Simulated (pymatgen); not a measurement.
# TiS₂ seen with X-rays and with neutrons

TiS₂, hexagonal, space group P6₃/mmc (No. 194), with a = 3.348 Å and c = 12.959 Å (computed by DFT). Both patterns were computed from this one structure by kinematic theory, for Mo Kα radiation (0.7107 Å) and neutrons of 2.52 Å (nuclear scattering alone). The axis Q = 4π sin θ/λ doesn’t depend on the wavelength, so lines of the same planes stand at the same place.

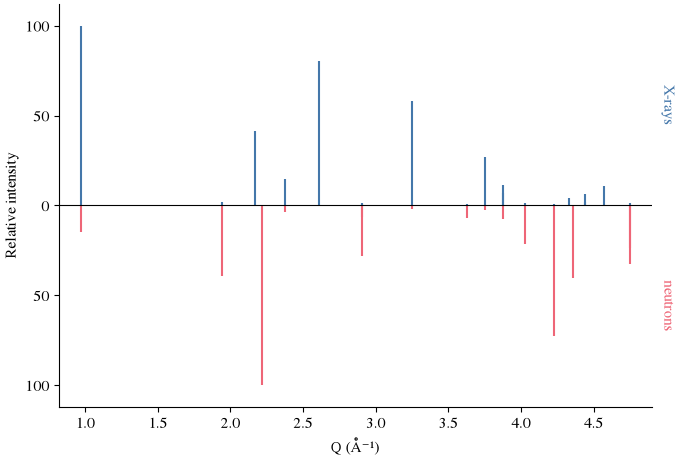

In the range that both cover, (002) (d = 6.479 Å) is the strongest line with X-rays and (101) (d = 2.830 Å) with neutrons. (114) goes from 1 % with X-rays to 73 % with neutrons. (002) goes from 100 % with X-rays to 15 % with neutrons. X-rays scatter from electrons, so Ti with 22 of them outweighs S with 16, and the atoms' scattering falls off towards high Q. Neutrons scatter from nuclei, without such a fall-off, and with scattering lengths that have nothing to do with the number of electrons: −3.4 fm for Ti and 2.8 fm for S. The negative sign of Ti means a phase opposite to that of the other nuclei. The X-ray pattern was computed with a B factor of 1.3 Å², the neutron pattern with B factors of 0.9 to 1.0 Å². Both patterns are scaled to their strongest line in the range shown; lines under about 2 % are missing. This is not the usual form of TiS₂, which has the space group P3̄m1.

What the underlying runs cost (pymatgen, TiS2), all on 1 thread of Arm Neoverse V2, shared host:

| run | wall time |
| --- | --- |
| X-ray powder pattern | 1.8 s |
| neutron powder pattern | 1.9 s |
